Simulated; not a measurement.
# GaP: lattice thermal conductivity, full xx against temperature, fitted and tested on a withheld row

System: GaP, 1 Ga and 1 P in the cell, space group F-43m. Cell as run: a = 3.855, b = 3.855, c = 3.855 Å, angles 60.0, 60.0, 60.0°, 2 atoms. From the study “GaP (F-43m): lattice thermal conductivity”.

Method: DFT r2SCAN, scalar-relativistic, plane waves, PAW; PAW set soft_1. Settings shared by all rows: cutoff 500 eV, 12×12×12 k-mesh, fixed occupations, search for lower states off, third order supercell 3×3×3, pair cutoff 4.67 Å, distances inside cutoff 3, atoms in the supercell 54, q-mesh of the transport sums 19×19×19, isotopes natural, dipole term asked on, 6×6×6 q-mesh, PAW set soft 1. The program's warnings: phonon interpolation lacks quadrupole term and rigid motions undeclared. A measured thermal conductivity near room temperature is 100 W/m/K (arXiv:1611.05714); the calculated 130 W/m/K differs by +30 %. Four-phonon, defect and boundary scattering, which are left out, would lower the calculated value; thermal expansion is left out too. The conductivities include the coherence part between close branches; the shares for grains, isotopes, branches and paths are of the relaxation-time populations alone. Cubic couplings among atoms farther apart than the pair cutoff are dropped, and neither the cutoff nor the q-mesh was shown to be converged here.

The table, with one value held back:

```
temperature (K)  lattice thermal conductivity, full xx (W/m/K)
            100                                          503.5
            150                                          283.9
            200                                          200.6
            300                                          130.2
            400                                              ?
            500                                           78.7
            600                                           66.0
            800                                           50.1
```

Q: Fit the rows given and predict the lattice thermal conductivity, full xx at temperature = 400 K.

**Law.** When phonons scatter mainly on other phonons, their number grows with T and κ falls roughly as 1/T at high temperature, a straight line of ln κ against ln T. Only rows from 300 K up are used. In symbols, ln κ = c0 + c1 ln T, with lattice thermal conductivity, full xx in W/m/K.

**Fit.** Least squares on 4 rows: the means are 6.24998 for ln T and 4.3346 for ln κ; the sums about the means are Sxx = 0.510044 and Sxy = -0.49712. So c1 = Sxy/Sxx = -0.97466 and c0 = 4.3346 − c1 × 6.24998 = 10.426.

```
temperature (K)    ln T    ln κ  computed     fit  computed − fit
            300  5.7038  4.8691     130.2  129.90            0.30
            500  6.2146  4.3656      78.7   78.95           -0.25
            600  6.3969  4.1897      66.0   66.10           -0.10
            800  6.6846  3.9140      50.1   49.94            0.16
```

The exponent is c1 = -0.975, against −1 for the simple law.

**Prediction.** At temperature = 400 K, ln T = 5.9915, the fit gives ln κ = 4.5863, so the law predicts 98.13 W/m/K. The computed value is 97.8 W/m/K, 0.33 below the prediction (0.3 % of it). The row lies between fitted rows, so this is an interpolation.

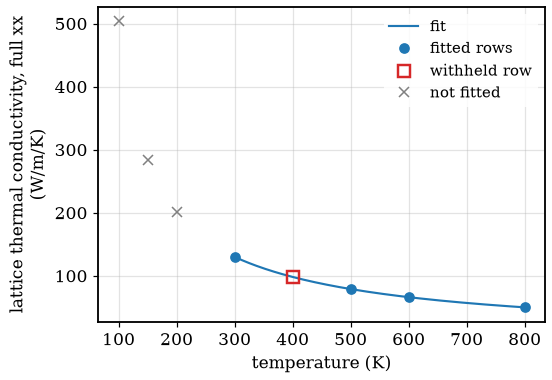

The rows, the fitted law and the withheld row.

The run (finite-displacement phonons and thermal conductivity, r2SCAN, GaP, 2 atoms in the unit cell, k-mesh 12×12×12, cutoff 500 eV, q-mesh 6×6×6, third-order supercell 3×3×3, dense mesh 19×19×19) took 15 min on 1 × NVIDIA GB200 (shared by up to 2 runs) with 18 threads of Arm Neoverse V2, shared host.

[Logs are printed without paths, hosts, clocks, repeated set-up lines and the standing remarks that a program may print on its own settings, such as how far it seeks lower states.]

[Hosts, paths, dates, database ids (printed as entryN), source tags and the programs' standing remarks are cut or masked in the printed files.]

[A step with changed settings may run another functional than the one named; its input shows which.]
